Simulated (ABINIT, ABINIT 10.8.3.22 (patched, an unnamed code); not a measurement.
**AlAs (F-43m): G0W0 with ABINIT, start to end**

Wanted: ground state, empty states, screening and self-energy for AlAs (F-43m).

Main program and level: ABINIT 10.8.3.22 (patched build); LDA and many-body steps on it, plane waves.

**The experiments to reproduce.**

- Gap 3.018 eV: lowest direct gap at Gamma; earlier measurement quoted from literature, technique not stated; 300 K; bulk crystal (pure AlAs, literature value used as model input) (quoted in “Simultaneous Measurement of Mid-Infrared Refractive Indices in Thin-Film Heterostructures: Methodology and Results for GaAs/AlGaAs”, 2023, arxiv:2301.08293).

Most raw output is cut from this account.

## 1. The structure

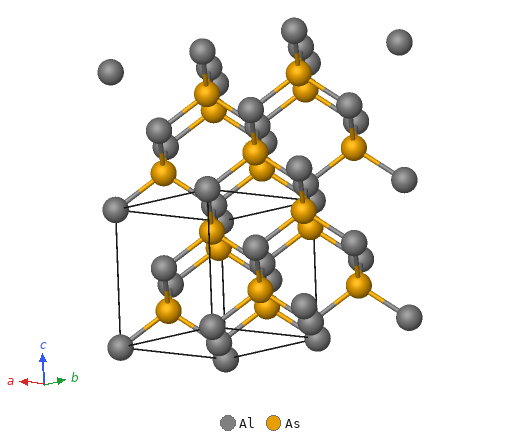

The starting structure, seen from a free direction (aluminium grey, arsenic orange). 1×2×2 cells are drawn. This picture shows the conventional cell, with its axes. Bonds to atoms that aren't drawn are left out. Some periodic images of atoms are drawn too.

The cell and positions come from the Crystallography Open Database and are kept as given unless a step says otherwise.

## 2. Ground state

This step: ABINIT 10.8.3.22 (patched build); DFT, LDA, plane waves, norm-conserving pseudopotentials.

The ground-state density comes first.

File run.abi:

```
acell 3*1.0 Angstrom
rprim 
  0.000000000000 2.830400000000 2.830400000000
  2.830400000000 0.000000000000 2.830400000000
  2.830400000000 2.830400000000 -0.000000000000
ntypat 2
znucl 13 33
natom 2
typat 1 2
xred 
  0.000000000000 0.000000000000 0.000000000000
  0.250000000000 0.250000000000 0.250000000000
pp_dirpath "pseudos"
pseudos "Al.upf, As.upf"
ecut 34
ngkpt 6 6 6
nshiftk 1
shiftk 0 0 0
kptopt 1
chksymbreak 0
nband 14
occopt 1
tolvrs 1e-10
nstep 60
prtwf 0
optforces 0
optstress 0
indata_prefix "in"
outdata_prefix "out"
tmpdata_prefix "tmp"
```

The run is started by

```sh
abinit run.abi > log
```

Elapsed: 15 s, on 1 MPI rank of Arm Neoverse V2, shared host; peak memory 0.07 GiB.

This step gave:

* total energy: -2948.7388 eV
* gap: 1.351 eV
* k of the valence top: 0, 0, 0
* k of the conduction bottom: 0.5, 0.5, 0
* least direct gap: 1.835 eV

The gap is indirect, with the least direct gap 0.48 eV higher.

## 3. Bands along the symmetry lines

Levels along a band path, at the cheap level, show where the edges lie and whether the meshes to come will hold them.

File run.abi:

```
acell 3*1.0 Angstrom
rprim 
  0.000000000000 2.830400000000 2.830400000000
  2.830400000000 0.000000000000 2.830400000000
  2.830400000000 2.830400000000 -0.000000000000
ntypat 2
znucl 13 33
natom 2
typat 1 2
xred 
  0.000000000000 0.000000000000 0.000000000000
  0.250000000000 0.250000000000 0.250000000000
pp_dirpath "pseudos"
pseudos "Al.upf, As.upf"
ecut 34
iscf -2
irdden 1
kptopt 0
nkpt 50
kpt 
  0.00000000 0.00000000 0.00000000
  -0.06250000 -0.06250000 0.00000000
  -0.12500000 -0.12500000 0.00000000
  -0.18750000 -0.18750000 0.00000000
  -0.25000000 -0.25000000 0.00000000
  -0.31250000 -0.31250000 0.00000000
  -0.37500000 -0.37500000 0.00000000
  -0.43750000 -0.43750000 0.00000000
  -0.50000000 -0.50000000 0.00000000
  -0.48437500 -0.48437500 0.03125000
  -0.46875000 -0.46875000 0.06250000
  -0.45312500 -0.45312500 0.09375000
  -0.43750000 -0.43750000 0.12500000
  -0.42187500 -0.42187500 0.15625000
  -0.40625000 -0.40625000 0.18750000
  -0.39062500 -0.39062500 0.21875000
  -0.37500000 -0.37500000 0.25000000
  -0.37500000 0.00000000 0.37500000
  -0.32812500 0.00000000 0.32812500
  -0.28125000 0.00000000 0.28125000
  -0.23437500 0.00000000 0.23437500
  -0.18750000 0.00000000 0.18750000
  -0.14062500 0.00000000 0.14062500
  -0.09375000 0.00000000 0.09375000
  -0.04687500 0.00000000 0.04687500
  0.00000000 0.00000000 0.00000000
  0.00000000 0.00000000 0.06250000
  0.00000000 0.00000000 0.12500000
  0.00000000 0.00000000 0.18750000
  0.00000000 0.00000000 0.25000000
  0.00000000 0.00000000 0.31250000
  0.00000000 0.00000000 0.37500000
  0.00000000 0.00000000 0.43750000
  -0.00000000 -0.00000000 0.50000000
  -0.06250000 -0.03125000 0.46875000
  -0.12500000 -0.06250000 0.43750000
  -0.18750000 -0.09375000 0.40625000
  -0.25000000 -0.12500000 0.37500000
  -0.31250000 -0.15625000 0.34375000
  -0.37500000 -0.18750000 0.31250000
  -0.43750000 -0.21875000 0.28125000
  -0.50000000 -0.25000000 0.25000000
  -0.50000000 -0.28125000 0.21875000
  -0.50000000 -0.31250000 0.18750000
  -0.50000000 -0.34375000 0.15625000
  -0.50000000 -0.37500000 0.12500000
  -0.50000000 -0.40625000 0.09375000
  -0.50000000 -0.43750000 0.06250000
  -0.50000000 -0.46875000 0.03125000
  -0.50000000 -0.50000000 0.00000000
istwfk *1
nband 16
nbdbuf 2
tolwfr 1e-08
nstep 40
prtwf 0
prtvol 0
indata_prefix "in"
outdata_prefix "out"
tmpdata_prefix "tmp"
```

The run is started by

```sh
abinit run.abi > log
```

It took 27 s on 1 MPI rank; peak memory 0.09 GiB.

Numbers from this step:

```yaml
gap: 1.351 eV
k_of_the_valence_top: 0, 0, 0
k_of_the_conduction_bottom: -0.5, -0.5, 0
least_direct_gap: 1.835 eV
```

The gap is 1.351 eV, as in the run before at this level.

The electronic bands at the labelled points (eV, zero at the top of the highest filled band):

| point | band 6 | band 7 | band 8 | band 9 | band 10 | band 11 | band 12 | band 13 |
| --- | --- | --- | --- | --- | --- | --- | --- | --- |
| Γ | -11.92 | 0.00 | 0.00 | 0.00 | 1.83 | 4.26 | 4.26 | 4.26 |
| X | -9.97 | -5.44 | -2.17 | -2.17 | 1.35 | 2.21 | 10.20 | 10.20 |
| U | -10.00 | -5.19 | -3.43 | -1.80 | 2.16 | 4.90 | 8.12 | 8.20 |
| jump to K | -10.00 | -5.19 | -3.43 | -1.80 | 2.16 | 4.90 | 8.12 | 8.20 |
| Γ | -11.92 | 0.00 | 0.00 | 0.00 | 1.83 | 4.26 | 4.26 | 4.26 |
| L | -10.51 | -5.59 | -0.82 | -0.82 | 2.01 | 4.66 | 4.66 | 7.60 |
| W | -9.94 | -5.10 | -3.19 | -2.84 | 4.26 | 5.57 | 5.62 | 6.00 |
| X | -9.97 | -5.44 | -2.17 | -2.17 | 1.35 | 2.21 | 10.20 | 10.20 |

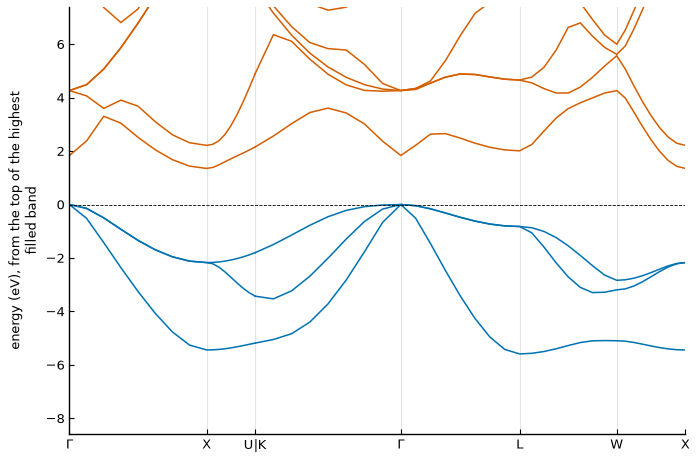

Electronic bands along the path; lines of filled and empty bands in two colours.

## 4. Empty states on the mesh, 4×4×4 mesh, 90 bands

The sums over transitions need many empty states on a uniform mesh; this step solves for them.

File run.abi:

```
acell 3*1.0 Angstrom
rprim 
  0.000000000000 2.830400000000 2.830400000000
  2.830400000000 0.000000000000 2.830400000000
  2.830400000000 2.830400000000 -0.000000000000
ntypat 2
znucl 13 33
natom 2
typat 1 2
xred 
  0.000000000000 0.000000000000 0.000000000000
  0.250000000000 0.250000000000 0.250000000000
pp_dirpath "pseudos"
pseudos "Al.upf, As.upf"
ecut 34
ngkpt 4 4 4
nshiftk 1
shiftk 0 0 0
kptopt 1
chksymbreak 0
iscf -2
irdden 1
istwfk *1
nband 90
nbdbuf 8
tolwfr 1e-09
nstep 60
prtvol 0
indata_prefix "in"
outdata_prefix "out"
tmpdata_prefix "tmp"
```

The run is started by

```sh
abinit run.abi > log
```

Wall time 38 s (1 MPI rank); peak memory 0.09 GiB.

This step gave:

* gap: 1.351 eV
* k of the valence top: 0, 0, 0
* k of the conduction bottom: 0.5, 0.5, 0
* least direct gap: 1.835 eV
* k points computed: 8
* lowest point of the top converged band, above the valence top: 70.1548 eV

On this mesh the gap is 1.351 eV.

## 5. Screening, 4×4×4 mesh, 82 bands, screening to 176.9 eV

The RPA dielectric matrix is built and inverted for each q.

This step: RPA screening on LDA, plane waves, norm-conserving pseudopotentials.

run.abi, as its differences from that of step 4:

```diff
@@ -20,10 +20,11 @@
 chksymbreak 0
-iscf -2
-irdden 1
 istwfk *1
-nband 90
-nbdbuf 8
-tolwfr 1e-09
-nstep 60
-prtvol 0
+occopt 1
+irdwfk 1
+optdriver 3
+nband 82
+ecuteps 6.5
+inclvkb 2
+awtr 1
+symchi 1
 indata_prefix "in"
```

The run is started by

```sh
abinit run.abi > log
```

The job ended after 48 s (1 MPI rank; peak memory 0.37 GiB).

Numbers from this step:

| Item | Value |
| --- | --- |
| ε∞ with local fields, on this mesh, along the program's q direction | 15.67 |
| the same without local fields | 17.55 |
| plasma frequency | 23.39 eV |
| plane waves in the screening matrix | 259 |

Local fields lower ε∞ by 11 %. On a Γ-centred mesh this coarse the value itself is usually too large, while a short band sum pulls it down.

## 6. Self-energy, 4×4×4 mesh, 82 bands, screening to 176.9 eV

The self-energy is evaluated for the states that the input lists, and the levels follow from it, in one-shot runs by the linearised quasiparticle equation.

This step: G0W0 on LDA, plane waves, norm-conserving pseudopotentials.

run.abi, as its differences from that of step 5:

```diff
@@ -23,8 +23,17 @@
 irdwfk 1
-optdriver 3
+optdriver 4
 nband 82
+gwcalctyp 0
+ecutsigx 34
+symsigma 1
+nkptgw 2
+kptgw 
+  0.0000000000 0.0000000000 0.0000000000
+  0.5000000000 0.5000000000 0.0000000000
+bdgw 
+  7 13
+  8 11
 ecuteps 6.5
-inclvkb 2
-awtr 1
-symchi 1
+irdscr 1
+ppmodel 1
 indata_prefix "in"
```

The run is started by

```sh
abinit run.abi > log
```

It took 25 s on 1 MPI rank; peak memory 0.4 GiB.

Numbers from this step:

| Property | Result |
| --- | --- |
| G0W0 gap on the points computed | 2.311 eV |
| starting gap on the mesh | 1.351 eV |
| k of the valence top | 0, 0, 0 |
| k of the conduction bottom | 0.5, 0.5, 0 |
| Z at the valence top | 0.781 |
| Z at the conduction bottom | 0.8 |
| least direct G0W0 gap on the computed points | 2.904 eV |

The gap on the mesh goes from 1.35 eV to 2.31 eV, a correction of +0.96 eV.

Limits: finite bands, cutoff and mesh; exchange with frozen shells missing; no spin-orbit coupling; coarse k mesh. v1 is the top filled band, c1 the lowest empty one. The levels before and after the correction (eV, zero at the valence-band top of each column):

|  | conduction bottom | valence top |
| --- | --- | --- |
| Kohn-Sham | 1.35 | 0.00 |
| G0W0 | 2.31 | 0.00 |

|  | level | energy (eV) |
| --- | --- | --- |
| Kohn-Sham | Γ v3-v1 | 0.000 |
| Kohn-Sham | Γ c1 | 1.835 |
| Kohn-Sham | Γ c2-c4 | 4.264 |
| Kohn-Sham | (0.5 0.5 0) v2-v1 | -2.173 |
| Kohn-Sham | (0.5 0.5 0) c1 | 1.351 |
| Kohn-Sham | (0.5 0.5 0) c2 | 2.213 |
| G0W0 | Γ v3-v1 | 0.000 |
| G0W0 | Γ c1 | 2.904 |
| G0W0 | Γ c2-c4 | 5.305 |
| G0W0 | (0.5 0.5 0) v2-v1 | -2.243 |
| G0W0 | (0.5 0.5 0) c1 | 2.311 |
| G0W0 | (0.5 0.5 0) c2 | 3.257 |

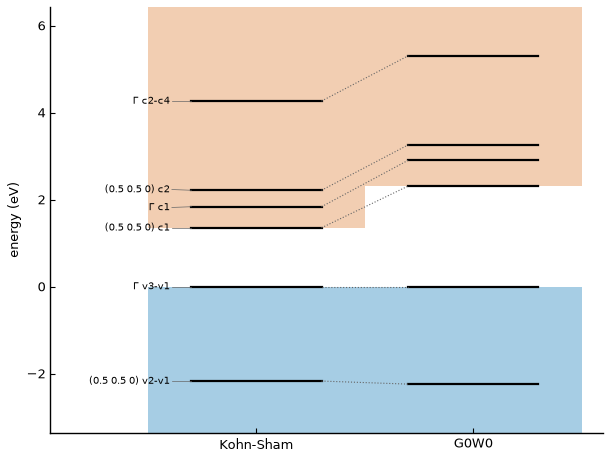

Levels before and after the correction. Shaded: valence and conduction bands.

## 7. Where the time went

Times are wall times on 1 MPI rank of Arm Neoverse V2, shared host, good to a factor of about two.

| step | time | share | memory (GiB) |
| --- | --- | --- | --- |
| ground state | 15 s | 10 % | 0.07 |
| bands along the symmetry lines | 27 s | 18 % | 0.09 |
| empty states on the mesh | 38 s | 24 % | 0.09 |
| screening | 48 s | 31 % | 0.37 |
| self-energy | 25 s | 16 % | 0.4 |

## 8. Results

```yaml
lda_gap: 1.35 eV, indirect
g0w0_gap_on_the_mesh: 2.31 eV
gw_settings: 4×4×4 mesh, 82 bands, screening to 176.9 eV, Godby-Needs plasmon pole
known_limits: not at the basis limit; exchange with frozen shells missing; no spin-orbit coupling; coarse k mesh
```

In words: G0W0 moves the gap on the mesh from 1.35 eV to 2.31 eV (+0.96 eV), with Z of 0.78 and 0.80 at the edges. Local fields lower the RPA ε∞ on this mesh from 17.55 to 15.67; a Γ-centred mesh this coarse tends to raise both, most where the direct gap is narrow, while a short band sum lowers them. Only 2 of the mesh's irreducible points were corrected, so a valley elsewhere could overtake. Against experiment, by G0W0@LDA: the direct gap of 2.90 eV lies −0.11 eV from the measured 3.018 eV (direct, 300 K, quoted 2023). An exciton line or allowed optical edge lies below the quasiparticle gap by the binding energy; a forbidden edge can push the onset above it. The calculation has static nuclei and no excitons; a measured gap holds zero-point and thermal motion, which mostly lowers it. Bands and cutoff are finite, so the gap is not at the basis limit. The miss can reach some tenths of an eV and take either sign; the mesh is an error of its own. In the G0W0 run levels were corrected at 2 k points alone, so a gap called «on the mesh» is the least over those, and an edge elsewhere would be missed. The 4×4×4 mesh is coarse for this cell, which bears on the long-range parts of exchange and screening. The norm-conserving file of at least one element keeps a d shell over frozen s and p shells of the same row. Exchange with those shells is missing from the self-energy, an error of 0.3 to 0.9 eV in cases checked, whose sign depends on which edge lies on those atoms. The many-body steps are scalar-relativistic: spin-orbit coupling is not in them.

[Paths, hosts, dates, memory and timing lines, banners, echoed tables and standing remarks are left out of the program output.]

[Logs are printed without paths, hosts, clocks, repeated set-up lines and the standing remarks that a program may print on its own settings, such as how far it seeks lower states.]

[Runs of the session that timed out or met a known fault of the program may be left out.]

[Hosts, paths, dates, database ids (printed as entryN), source tags and the programs' standing remarks are cut or masked in the printed files.]

[G0W0 gaps are taken among the corrected bands and points alone; a level outside them can change the order at an edge.]

[Where the unnamed code stands beside ABINIT at settings called matched, ABINIT's density can come from a denser mesh and the files from another edition; pairs whose starting gaps differed by over 0.03 eV were left out, so agreement reads better than it is.]
